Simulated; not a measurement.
## KFeS2: parallel and opposed starts

Wanted: the moments of KFeS2 and the energy of each order that was tried.

Calculated with an electronic-structure code; r²SCAN with U = 2.25 eV on Fe d; plane-wave spin-polarised DFT, collinear, default PAW files, self-consistent single point.

### 1. Starting point

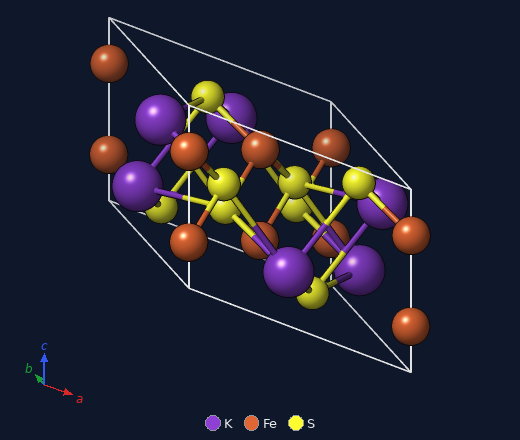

Start, viewed slightly off an axis; potassium purple, iron orange, sulfur yellow. This picture shows the conventional cell, with its axes. Bonds to atoms that aren't drawn are left out. Some periodic images of atoms are drawn too.

As a file:

```cif
data_structure
_symmetry_space_group_name_H-M 'C2/c'
_symmetry_Int_Tables_number 15
_cell_length_a 7.0840
_cell_length_b 11.3030
_cell_length_c 5.3940
_cell_angle_alpha 90.000
_cell_angle_beta 113.200
_cell_angle_gamma 90.000
_cell_volume 396.97
loop_
_atom_site_label
_atom_site_type_symbol
_atom_site_symmetry_multiplicity
_atom_site_Wyckoff_symbol
_atom_site_fract_x
_atom_site_fract_y
_atom_site_fract_z
_atom_site_occupancy
K1 K 4 e 0.50000 0.85720 0.75000 1
Fe1 Fe 4 e 0.50000 0.49668 0.75000 1
S1 S 8 f 0.19600 0.10980 0.60680 1
```

### 2. Start 1: ferro ++

The first start has every moment pointing the same way.

File input.yaml:

```yaml
crystal:
  lattice:
    - [3.542, -5.6515, 0.0]
    - [3.542, 5.6515, 0.0]
    - [-2.1249226603, 0.0, 4.9578160199]
  atoms:
    - { symbol: K, position: [0.6428, 0.3572, 0.25] }
    - { symbol: K, position: [0.3572, 0.6428, 0.75] }
    - { symbol: Fe, position: [0.00332, 0.99668, 0.25], spin: 4.0 }
    - { symbol: Fe, position: [0.99668, 0.00332, 0.75], spin: 4.0 }
    - { symbol: S, position: [0.0862, 0.3058, 0.1068] }
    - { symbol: S, position: [0.6942, 0.9138, 0.3932] }
    - { symbol: S, position: [0.9138, 0.6942, 0.8932] }
    - { symbol: S, position: [0.3058, 0.0862, 0.6068] }
magnetization:
  spin_polarized: true
kpoints:
  mp_grid: { grid: [6, 6, 6] }
hamiltonian:
  xc: r2scan
  hubbard:
    sites: [{ species: Fe, l: d, u_eff: 2.25 }]
    projectors: ortho-atomic
scf:
  occupations: { method: fermi_dirac, width: 0.1 }
checkpoint:
  write: ground.run
  compress: false
  write_wavefunctions: false
  write_every: 100000
output:
  write_density: true
  write_potential: true
  elf: true
  volumetric_format: npy
```

The run is started by

```sh
$ dft run input.yaml --threads 4 --pin off --max-ram 8192MiB --backend cpu --events-out ev --progress --plain --runs-dir out
```

Numbers of over 12 decimals in the logs are rounded to 6 here.

Output:

```text
Engine: dft, aarch64-unknown-linux-gnu
Pseudopotentials: kind: paw
Pseudopotential: K, paw, valence charge 9, recommended cutoff 500 eV (meta_gga), K.paw
Pseudopotential: Fe, paw, valence charge 16, recommended cutoff 500 eV (meta_gga), Fe.paw
Pseudopotential: S, paw, valence charge 6, recommended cutoff 500 eV (meta_gga), S.paw
Functional definition: r2SCAN
  parameter k0 = 0.174
  parameter k1 = 0.065
  parameter a1 = 4.9479
  exchange = r2scan_x(k0 = k0, k1 = k1, a1 = a1)
  correlation = r2scan_c
Crystal: 8 atoms, lattice volume = 198.487 Å³
Basis set: ecut = 500 eV, 5007 PW (Γ), exchange–correlation on 200×200×160 points (64 copies of the dense FFT grid, shifted against one another)
Bands: 50, of which v1, the nominal top of the filled ones, is band 37 counted from 1 (36 counted from 0)
Symmetry: 4 space group operations
Space group: C2/c (ITA 15), of the structure as read, at distance tolerance 5.8e-5 Å
Magnetic group: BNS 15.85 (UNI 92), of the structure as read, at distance tolerance 5.8e-5 Å
k-points: 68 of 216
Non-local potential: K, projectors of the file, l = 0: 3, l = 1: 2, l = 2: 2
Non-local potential: Fe, projectors of the file, l = 0: 3, l = 1: 2, l = 2: 3, l = 3: 1
Non-local potential: S, projectors of the file, l = 0: 2, l = 1: 2, l = 2: 2
PAW form: soft (Blöchl's): semilocal exchange-correlation on the pseudo side does not see the compensation charge
PAW frozen core: K, regenerated for the run's functional (the file was generated under x = pbe(κ = 0.804, μ = 0.219515), c = pbe(β = 0.066725))
PAW frozen core: Fe, regenerated for the run's functional (the file was generated under x = pbe(κ = 0.804, μ = 0.219515), c = pbe(β = 0.066725))
PAW frozen core: S, regenerated for the run's functional (the file was generated under x = pbe(κ = 0.804, μ = 0.219515), c = pbe(β = 0.066725))
PAW one-centre angular grid: K, 302 points (default); XC on 160 Gauss nodes
PAW one-centre angular grid: Fe, 590 points (default); XC on 160 Gauss nodes
PAW one-centre angular grid: S, 302 points (default); XC on 160 Gauss nodes
Initial density: superposition of atomic densities (chi_scale 0.1, normalization cell, long waves kept (reshape's long-wave potential 0.01 eV rms))
Starting moments: Σ|m| = 8 μB on 2 of 8 sites
Initial wavefunctions: pseudopotential atomic-orbital guess
Functional: x = r2scan, c = r2scan; τ floored in thin density (d = 2e-4 eV/Å³)
SCF iter   1: F=—  HF=-15683.850986 eV  |F-HF|=—  |Δ(HF+E_count)|=         —  Δρ=3.17e-2 (↑1.63e-2 ↓3.17e-2)  dr2=4.11e0  dr2_τ=8.25e-2  dr2_m=5.16e-1  M=9.509 μB ∫|m|=9.512 μB  β_m=1.00  ethr=3.10e-3  ⟨swp⟩=8.7  Hψ=30434  notcnv=0  defer=105
preconditioner: auto → Kerker (q_TF=auto, 2.315 Å⁻¹)  [metal: Δε(μ)=0.005 eV  Ē_g=11.725 eV  σ=0.100 eV  W_gap=0.01  n_scr=42 (ndim 8)  ℏωp=19.4 eV  f_vac=0.000  D(μ)=3.08/eV (n_scr^D=12)]
[...]
SCF iter   7: F=—  HF=-15684.606272 eV  |F-HF|=—  |Δ(HF+E_count)|=   7.10e-2  Δρ=1.61e-3 (↑9.56e-4 ↓1.61e-3)  dr2=4.23e-3  dr2_τ=1.75e-4  dr2_m=2.07e-3  M=9.794 μB ∫|m|=9.838 μB  β_m=0.30  ethr=2.53e-5  ⟨swp⟩=2.0  Hψ=12596  notcnv=0  defer=377  κ⁻¹=9.6e-5(r=6)
SCF iter   8: F=—  HF=-15684.632154 eV  |F-HF|=—  |Δ(HF+E_count)|=   2.59e-2  Δρ=1.59e-3 (↑1.02e-3 ↓1.59e-3)  dr2=7.25e-3  dr2_τ=4.86e-5  dr2_m=1.50e-3  M=9.850 μB ∫|m|=9.894 μB  β_m=1.00  ethr=5.72e-6  ⟨swp⟩=2.0  Hψ=12245  notcnv=0  defer=373  κ⁻¹=5.7e-5(r=7)
SCF iter   9: F=—  HF=-15684.645902 eV  |F-HF|=—  |Δ(HF+E_count)|=   1.37e-2  Δρ=1.09e-3 (↑3.61e-4 ↓1.09e-3)  dr2=1.50e-3  dr2_τ=4.42e-5  dr2_m=7.75e-4  M=9.873 μB ∫|m|=9.919 μB  β_m=0.30  ethr=5.72e-6  ⟨swp⟩=2.0  Hψ=11371  notcnv=0  defer=373  κ⁻¹=2.1e-5(r=8)
SCF iter  10: F=—  HF=-15684.655685 eV  |F-HF|=—  |Δ(HF+E_count)|=   9.78e-3  Δρ=7.03e-4 (↑4.42e-4 ↓7.03e-4)  dr2=3.54e-4  dr2_τ=1.79e-5  dr2_m=5.27e-4  M=9.893 μB ∫|m|=9.939 μB  β_m=0.30  ethr=2.03e-6  ⟨swp⟩=2.1  Hψ=11748  notcnv=0  defer=367  κ⁻¹=3.3e-6(r=8)
[...]
spin-set hold released at iteration 13 (settled: charge residual and site-moment steps within their bounds): the magnetisation degrees of freedom join the quasi-Newton model from the next iteration; the mixer history was flushed
[...]
SCF iter  17: F=—  HF=-15684.670898 eV  |F-HF|=—  |Δ(HF+E_count)|=   2.43e-5  Δρ=7.61e-5 (↑6.90e-5 ↓7.61e-5)  dr2=1.63e-5  dr2_τ=9.97e-8  dr2_m=8.91e-8  M=9.949 μB ∫|m|=9.994 μB  β_m=1.20  ethr=3.18e-8  ⟨swp⟩=2.0  Hψ=8965  notcnv=0  defer=363  κ⁻¹=5.1e-3(r=4)
SCF iter  18: F=—  HF=-15684.670928 eV  |F-HF|=—  |Δ(HF+E_count)|=   2.96e-5  Δρ=4.12e-5 (↑3.72e-5 ↓4.12e-5)  dr2=4.62e-6  dr2_τ=3.40e-8  dr2_m=5.08e-8  M=9.949 μB ∫|m|=9.995 μB  β_m=1.20  ethr=2.20e-8  ⟨swp⟩=2.0  Hψ=6884  notcnv=0  defer=363  κ⁻¹=2.6e-3(r=5)
SCF iter  19: F=—  HF=-15684.670938 eV  |F-HF|=—  |Δ(HF+E_count)|=   1.01e-5  Δρ=9.70e-6 (↑9.70e-6 ↓9.09e-6)  dr2=4.96e-7  dr2_τ=8.93e-9  dr2_m=1.43e-8  M=9.949 μB ∫|m|=9.995 μB  β_m=1.20  ethr=6.24e-9  ⟨swp⟩=2.1  Hψ=11423  notcnv=0  defer=363  κ⁻¹=3.0e-4(r=6)
SCF iter  20: F=—  HF=-15684.670938 eV  |F-HF|=—  |Δ(HF+E_count)|=   3.20e-7  Δρ=8.57e-6 (↑7.24e-6 ↓8.57e-6)  dr2=2.59e-7  dr2_τ=3.12e-9  dr2_m=4.06e-9  M=9.949 μB ∫|m|=9.995 μB  β_m=1.20  ethr=6.70e-10  ⟨swp⟩=2.0  Hψ=9360  notcnv=0  defer=363  κ⁻¹=7.6e-5(r=7)
SCF iter  21: F=—  HF=-15684.670939 eV  |F-HF|=—  |Δ(HF+E_count)|=   5.59e-7  Δρ=5.66e-6 (↑3.00e-6 ↓5.66e-6)  dr2=1.23e-7  dr2_τ=1.08e-9  dr2_m=8.21e-9  M=9.949 μB ∫|m|=9.995 μB  β_m=1.20  ethr=3.49e-10  ⟨swp⟩=2.0  Hψ=10919  notcnv=0  defer=363  κ⁻¹=4.8e-5(r=8)
SCF iter  22: F=-15684.670939 eV  HF=-15684.670939 eV  |F-HF|=2.42e-8  |Δ(HF+E_count)|=   1.48e-8  Δρ=1.92e-6 (↑1.84e-6 ↓1.92e-6)  dr2=1.89e-8  dr2_τ=3.16e-10  dr2_m=7.62e-11  M=9.949 μB ∫|m|=9.995 μB  ethr=1.35e-10  ⟨swp⟩=13.5  Hψ=25599  notcnv=0
SCF 1 converged in 22 iterations: F = -15684.670939 eV  dr2 = 1.89e-8
[...]
Symmetry: 2 space group operations
k-points: 112 of 216
[...]
Starting moments: Σ|m| = 8 μB on 2 of 8 sites; this step starts from the density that it was given
[...]
spin=Collinear: Kerker preconditioning applied to the charge; magnetization (m = ρ↑ − ρ↓) channel mixes plain (no charge-response kernel on spin).
[...]
```

Wall time 8.3 min (4 threads of Arm Neoverse V2, shared host); peak memory 6 GiB.

In the SCF lines HF is the Harris–Foulkes energy and dr2 the Hartree energy of the density residual, in eV; the loop may stop once dr2 is under the threshold and the program's other checks hold. Hψ counts applications of the Hamiltonian.

The run was cut off at the time limit after its SCF loop had closed; no result of it is taken.

### 3. Order 2, typed as antiferro +−

Now an order with opposed moments, at the same cutoff and smearing.

input.yaml: that of step 2 with these lines changed.

```diff
@@ -9,3 +9,3 @@
     - { symbol: Fe, position: [0.00332, 0.99668, 0.25], spin: 4.0 }
-    - { symbol: Fe, position: [0.99668, 0.00332, 0.75], spin: 4.0 }
+    - { symbol: Fe, position: [0.99668, 0.00332, 0.75], spin: -4.0 }
     - { symbol: S, position: [0.0862, 0.3058, 0.1068] }
@@ -30,6 +30 @@
   write_every: 100000
-output:
-  write_density: true
-  write_potential: true
-  elf: true
-  volumetric_format: npy
```

Output:

```text
[...]
Crystal: 8 atoms, lattice volume = 198.487 Å³
Basis set: ecut = 500 eV, 5007 PW (Γ), exchange–correlation on 200×200×160 points (64 copies of the dense FFT grid, shifted against one another)
Bands: 50, of which v1, the nominal top of the filled ones, is band 37 counted from 1 (36 counted from 0)
[... 1 set-up line as in the run before ...]
[...]
k-points: 68 of 216 (time reversal used)
[...]
Starting moments: Σ|m| = 8 μB on 2 of 8 sites
Starting magnetic order: antiferromagnet; an inversion exchanges its spin sublattices: spin-degenerate at every k-point
[...]
SCF iter   1: F=—  HF=-15685.124323 eV  |F-HF|=—  |Δ(HF+E_count)|=         —  Δρ=2.05e-2 (↑2.05e-2 ↓2.05e-2)  dr2=3.34e0  dr2_τ=7.94e-2  dr2_m=1.99e-1  M=0.000 μB ∫|m|=8.005 μB  β_m=1.00  ethr=3.10e-3  ⟨swp⟩=8.0  Hψ=30549  notcnv=0  defer=212
[...]
spin=Collinear: Resta preconditioning applied to the charge; magnetization (m = ρ↑ − ρ↓) channel mixes plain (no charge-response kernel on spin).
SCF iter   2: F=—  HF=-15685.268025 eV  |F-HF|=—  |Δ(HF+E_count)|=   1.44e-1  Δρ=1.17e-2 (↑1.17e-2 ↓1.17e-2)  dr2=1.19e0  dr2_τ=7.32e-3  dr2_m=3.31e-2  M=0.000 μB ∫|m|=7.872 μB  β_m=0.30  ethr=3.10e-3  ⟨swp⟩=3.4  Hψ=13091  notcnv=0  defer=336  κ⁻¹=1.0e0(r=1)
[...]
SCF iter   9: F=—  HF=-15685.851728 eV  |F-HF|=—  |Δ(HF+E_count)|=   5.85e-3  Δρ=8.17e-4 (↑8.17e-4 ↓7.96e-4)  dr2=1.70e-3  dr2_τ=2.62e-5  dr2_m=8.61e-4  M=0.000 μB ∫|m|=7.895 μB  β_m=0.30  ethr=8.86e-7  ⟨swp⟩=2.3  Hψ=10977  notcnv=0  defer=352
[...]
spin-set hold released at iteration 9 (site moments contracting): the magnetisation degrees of freedom join the quasi-Newton model from the next iteration; the mixer history was flushed
SCF iter  10: F=—  HF=-15685.854712 eV  |F-HF|=—  |Δ(HF+E_count)|=   2.98e-3  Δρ=5.02e-4 (↑4.95e-4 ↓5.02e-4)  dr2=4.43e-5  dr2_τ=9.53e-6  dr2_m=4.21e-4  M=-0.000 μB ∫|m|=7.902 μB  β_m=0.30  ethr=8.86e-7  ⟨swp⟩=2.0  Hψ=11458  notcnv=0  defer=352  κ⁻¹=1.0e0(r=1)
[...]
SCF iter  17: F=-15685.859246 eV  HF=-15685.859246 eV  |F-HF|=1.87e-8  |Δ(HF+E_count)|=   1.22e-7  Δρ=3.42e-6 (↑3.42e-6 ↓3.12e-6)  dr2=3.98e-8  dr2_τ=4.62e-10  dr2_m=8.91e-9  M=0.000 μB ∫|m|=7.889 μB  ethr=1.35e-10  ⟨swp⟩=3.0  Hψ=16151  notcnv=0
SCF 1 converged in 17 iterations: F = -15685.859246 eV  dr2 = 3.98e-8
[...]
this state was not tested for a lower state beside it, because the mixer in use, unlike msr1, does not test its closes by its own steps (another_mixer; see scf.mixing.algorithm and scf.lower_state_search)
SCF converged after 17 iterations
Magnetization: 0.0000 μB (37.0000 up, 37.0000 down)
Absolute magnetization: 7.8967 μB (∫|ρ↑−ρ↓|, with the PAW one-centre terms)
[...]
Per-site moments (μB) at R_I (Å): [(-0.00084698, 1.363563), (0.000846894, 1.363563), (3.453525, 0.920066), (-3.453520, 0.920066), (0.00220142, 0.920066), (0.00220142, 0.920066), (-0.00220375, 0.920066), (-0.00220375, 0.920066)]
Free energy (F): -15685.859246 eV
[...]
Internal energy: -15685.859059 eV  (E = F + TS)
E sigma→0 (E₀):  -15685.859153 eV
Entropy (-TS):   -0.000188 eV (-0.023 meV/atom)
Fermi energy:    5.461345 eV
[...]
Occupation matrices written to <dir>
```

Elapsed: 1.7 min, on 4 threads; peak memory 2 GiB.

Site moment by atom:

```csv
atom,site moment (μB)
K1,0.00
K2,0.00
Fe3,3.45
Fe4,-3.45
S5,0.00
S6,0.00
S7,0.00
S8,0.00
```

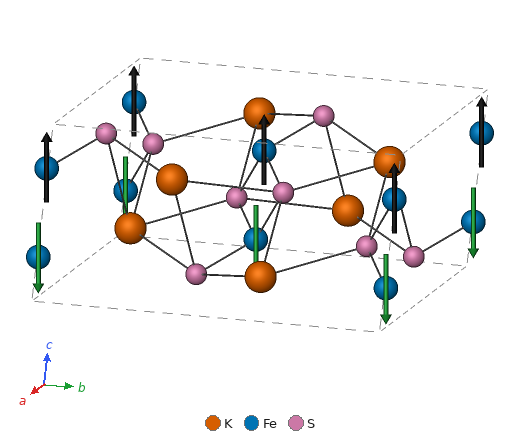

Site moment as arrows, the longest 3.45 μB. Up and down stand for the sign. Arrows give size and sign along the axis of quantisation, drawn up and down the page. The two directions have two colours. Bonds to atoms that aren't drawn are left out. Some periodic images of atoms are drawn too.

The run ends antiferromagnetic, with moments up to 3.45 μB.

### 4. Start 3: antiferro q=(0,0,1/2) +−+−

Wavevectors q are in fractions of the reciprocal vectors of the first cell as typed.

The shells start from the occupation matrices of the lowest run so far, in the hope that the orders share one orbital state.

This order needs a doubled cell of 16 atoms.

File input.yaml:

```yaml
crystal:
  lattice:
    - [3.542, -5.6515, 0.0]
    - [3.542, 5.6515, 0.0]
    - [-4.2498453206, 0.0, 9.9156320398]
  atoms:
    - { symbol: K, position: [0.6428, 0.3572, 0.125] }
    - { symbol: K, position: [0.6428, 0.3572, 0.625] }
    - { symbol: K, position: [0.3572, 0.6428, 0.375] }
    - { symbol: K, position: [0.3572, 0.6428, 0.875] }
    - { symbol: Fe, position: [0.00332, 0.99668, 0.125], spin: 4.0 }
    - { symbol: Fe, position: [0.00332, 0.99668, 0.625], spin: -4.0 }
    - { symbol: Fe, position: [0.99668, 0.00332, 0.375], spin: 4.0 }
    - { symbol: Fe, position: [0.99668, 0.00332, 0.875], spin: -4.0 }
    - { symbol: S, position: [0.0862, 0.3058, 0.0534] }
    - { symbol: S, position: [0.0862, 0.3058, 0.5534] }
    - { symbol: S, position: [0.6942, 0.9138, 0.1966] }
    - { symbol: S, position: [0.6942, 0.9138, 0.6966] }
    - { symbol: S, position: [0.9138, 0.6942, 0.4466] }
    - { symbol: S, position: [0.9138, 0.6942, 0.9466] }
    - { symbol: S, position: [0.3058, 0.0862, 0.3034] }
    - { symbol: S, position: [0.3058, 0.0862, 0.8034] }
magnetization:
  spin_polarized: true
kpoints:
  mp_grid: { grid: [6, 6, 3] }
hamiltonian:
  xc: r2scan
  hubbard:
    occupation_matrices:
      a2_more:
        matrix:
          - [0.984, -0.0024, 0.0, 0.001, 0.0]
          - [-0.0024, 0.9876, 0.0, -0.0027, 0.0]
          - [0.0, 0.0, 0.9871, 0.0, 0.0039]
          - [0.001, -0.0027, 0.0, 0.9953, 0.0]
          - [0.0, 0.0, 0.0039, 0.0, 0.9793]
      a2_less:
        matrix:
          - [0.2789, -0.0865, 0.0, -0.0537, 0.0]
          - [-0.0865, 0.2566, 0.0, 0.0531, 0.0]
          - [0.0, 0.0, 0.3502, 0.0, 0.0023]
          - [-0.0537, 0.0531, 0.0, 0.1799, 0.0]
          - [0.0, 0.0, 0.0023, 0.0, 0.3815]
      a3_more:
        matrix:
          - [0.984, -0.0024, 0.0, 0.001, 0.0]
          - [-0.0024, 0.9876, 0.0, -0.0027, 0.0]
          - [0.0, 0.0, 0.9871, 0.0, 0.0039]
          - [0.001, -0.0027, 0.0, 0.9953, 0.0]
          - [0.0, 0.0, 0.0039, 0.0, 0.9793]
      a3_less:
        matrix:
          - [0.2789, -0.0865, 0.0, -0.0537, 0.0]
          - [-0.0865, 0.2566, 0.0, 0.0531, 0.0]
          - [0.0, 0.0, 0.3502, 0.0, 0.0023]
          - [-0.0537, 0.0531, 0.0, 0.1799, 0.0]
          - [0.0, 0.0, 0.0023, 0.0, 0.3815]
    sites:
      - { site: 4, l: d, u_eff: 2.25, starting_ns: [{ spin: up, occupation_matrix: a2_more }, { spin: down, occupation_matrix: a2_less }] }
      - { site: 5, l: d, u_eff: 2.25, starting_ns: [{ spin: up, occupation_matrix: a2_less }, { spin: down, occupation_matrix: a2_more }] }
      - { site: 6, l: d, u_eff: 2.25, starting_ns: [{ spin: up, occupation_matrix: a3_more }, { spin: down, occupation_matrix: a3_less }] }
      - { site: 7, l: d, u_eff: 2.25, starting_ns: [{ spin: up, occupation_matrix: a3_less }, { spin: down, occupation_matrix: a3_more }] }
    projectors: ortho-atomic
scf:
  occupations: { method: fermi_dirac, width: 0.1 }
  lower_state_search: "off"
checkpoint:
  write: ground.run
  compress: false
  write_wavefunctions: false
  write_every: 100000
```

Output:

```text
[...]
Crystal: 16 atoms, lattice volume = 396.975 Å³
Basis set: ecut = 500 eV, 10045 PW (Γ), exchange–correlation on 200×200×320 points (64 copies of the dense FFT grid, shifted against one another)
Bands: 99, of which v1, the nominal top of the filled ones, is band 74 counted from 1 (73 counted from 0)
[... 1 set-up line as in the run before ...]
[...]
k-points: 56 of 108
[...]
--- Specified on-site occupations, and those of the state reported ---
  electrons in the specified blocks: 25.5216 specified, 25.2559 found
  site 4 (l=d) ↓: largest change of an orbital's occupation 0.1240; electrons 1.4471 specified, 1.3589 found; spectral distance 0.0462
[...]
site 5 (l=d) ↑: largest change of an orbital's occupation 0.1240; electrons 1.4471 specified, 1.3589 found; spectral distance 0.0462
[...]
Occupation matrices written to <dir>
[key lines of the parts left out:]
SCF converged after 15 iterations
Magnetization: 0.0000 μB (74.0000 up, 74.0000 down)
Free energy (F): -31370.537263 eV
Fermi energy:    5.253249 eV
```

Elapsed: 2.1 min, on 4 threads; peak memory 5 GiB.

Site moment by atom:

```csv
atom,site moment (μB)
K1,0.00
K2,0.00
K3,0.00
K4,0.00
Fe5,3.56
Fe6,-3.56
Fe7,3.56
Fe8,-3.56
S9,0.00
S10,0.00
S11,0.25
S12,-0.25
S13,0.00
S14,0.00
S15,0.25
S16,-0.25
```

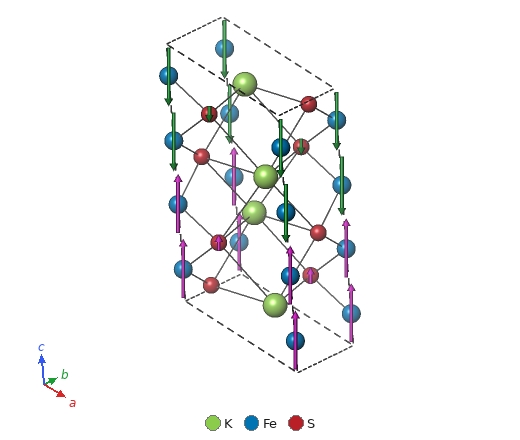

Site moment as arrows, the longest 3.56 μB. Up and down stand for the sign. Arrows give size and sign along the axis of quantisation, drawn up and down the page. Each arrow also spans its atom, so small moments look longer than they are. The two directions have two colours. Bonds to atoms that aren't drawn are left out. Some periodic images of atoms are drawn too.

The run ends antiferromagnetic, with moments up to 3.56 μB.

### 5. Energies of the orders

Lowest of the starts tried; no proof of the ground state. Ranking, by row:

```csv
typed order,final state,order kept,energy over the lowest (meV an atom),energy (meV a magnetic atom),largest moment (μB),net moment (μB a cell),atoms
antiferro +-,antiferromagnetic,yes,0,0,3.454,0,8
"antiferro q=(0,0,1/2) +-+-",antiferromagnetic,yes,73.83,295.3,3.561,0,16
```

### 6. What came out

* lowest state found: antiferromagnetic (typed antiferro +−)
* largest site moment in that state: 3.45 μB
* net moment a cell in that state: 0 μB
* next state: antiferromagnetic, 295 meV a magnetic atom higher

**Reading.** Of the runs that finished, the antiferromagnetic state from the start «antiferro +−» lies lowest, with moments up to 3.45 μB, 295 meV a magnetic atom below the next, another antiferromagnetic state. The moments on Fe change by no more than 4 % between the orders, so they keep their size. Not in the ranking, since the run did not finish: «ferro ++».

Caveats: Only 2 distinct collinear end states were compared; further patterns, canted and longer-period orders are not in the ranking. The cell is a database entry; whether it is the phase that this substance takes at low temperature was not checked, so the results belong to this structure alone.

[Logs and program files are shortened in this print: banners, set-up blocks, solver, clock and traceback lines can be left out without a mark of their own.]

[Logs are printed without paths, hosts, clocks, repeated set-up lines and the standing remarks that a program may print on its own settings, such as how far it seeks lower states.]

[Hosts, paths, dates, database ids (printed as entryN), source tags and the programs' standing remarks are cut or masked in the printed files.]

[Where a cell is said to come from a database of computed structures, the database is the Materials Project.]
